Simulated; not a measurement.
# ZnO: density of states by element and shell

Zincite (ZnO) in the hexagonal space group P6₃mc, with a = 3.249 Å and c = 5.206 Å. Calculated with the PBE+U functional (a plane-wave cutoff of 600 eV and 18 × 18 × 8 k-points); the density of states was taken on 18 × 18 × 10 k-points. An effective U acts on Zn d (6 eV). Zero is the top of the valence band. Much of the empty weight without a curve is what the projection leaves unassigned; the run counts them as Zn 4p, though other empty shells have a part in them.

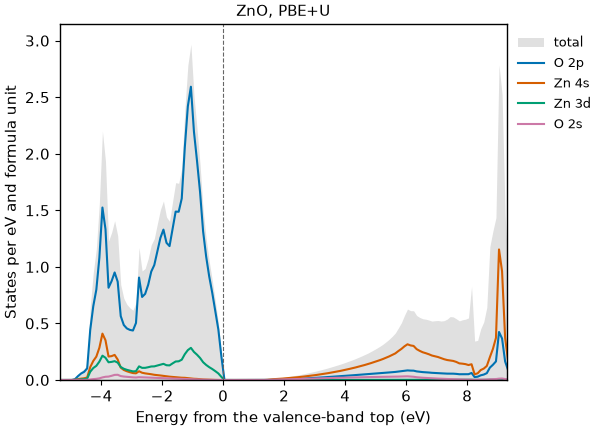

## Questions

1. Where in the plot is the highest peak of filled states, and what makes it?
2. What are the lowest empty states made of?
3. Which shell makes up most of the top of the valence band?

## Answers

1. Near −1.1 eV; mostly O 2p (87 %).
2. A mix of Zn 4s (56 %), O 2p (21 %) and O 2s (21 %), counted over 1.5 eV from the edge.
3. Mainly O 2p (87 %) with Zn 3d (10 %), counted over the uppermost 1 eV.

Cost of the run (SCF and DOS, PBE+U, ZnO, 4 atoms, k-mesh 18×18×8, cutoff 600 eV, dense mesh 18×18×10): 27 s of wall time on 4 threads of AMD EPYC 7R43 (Zen 3), shared host.
